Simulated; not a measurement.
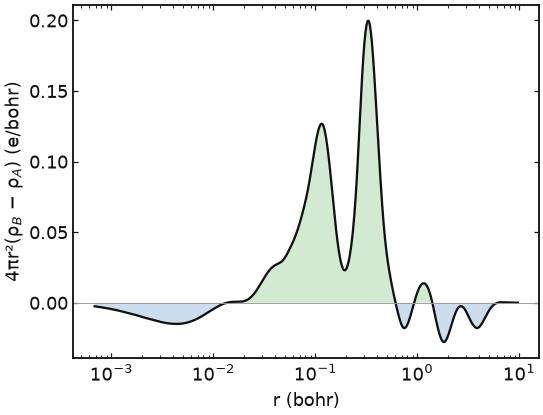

The tantalum ion Ta⁺ in [Xe] 4f14 5d3 6s1 (high spin) was computed by two methods: OLYP; PBE. Both runs are scalar-relativistic, spin-polarised and spherical. Computed with the in-house radial solver.

The plot shows the radial density of run B less that of run A; on the logarithmic r axis, areas aren't charges.

A is PBE and B is OLYP.

Question: How do the two densities differ?

Answer: B holds 0.052 electrons more than A where the difference is positive (most at r = 0.33 bohr) and as many fewer where it is negative (most at r = 1.8 bohr), out of 72 electrons.

Run times: of two timed runs behind this, the shorter took 0.32 s of wall time and the longer 0.34 s, on one thread (processor not recorded).
